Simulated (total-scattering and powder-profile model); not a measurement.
# TiCd: the same powder, randomly packed and textured

TiCd in the tetragonal space group P4/nmm, a = 2.904 Å and c = 8.954 Å. The lines were simulated for Co Kα₁ and Kα₂ radiation, once for crystallites that point in all directions alike and once for a sample with a preferred orientation. Lines that stand closer than their width are drawn as one, and each pattern is scaled to its own strongest.

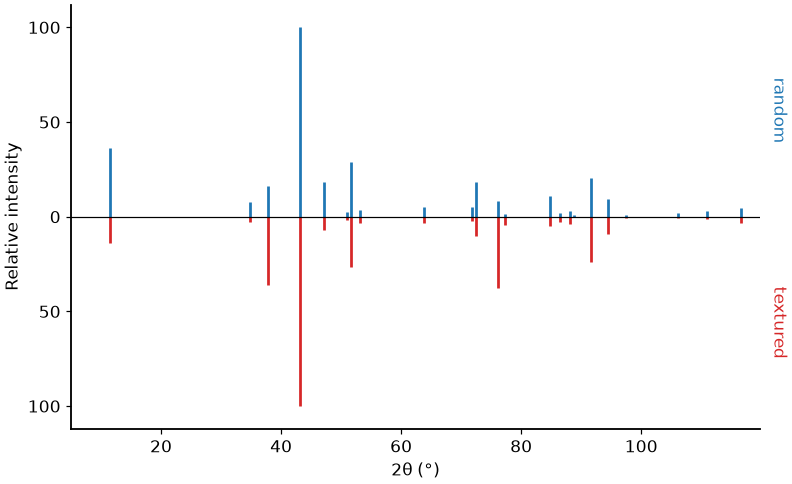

The clearest sign is the peak at 76.1°, (200): 8 % of the strongest in the random powder, 38 % in the textured one. The texture follows the March–Dollase function with parameter 0.5, under 1: crystallites lie mostly with (100) planes parallel to the sample's surface, as plates do, and reflections of planes near to them gain. Positions don't change, so such a pattern still fits the lattice but not the intensities that the structure alone would give.
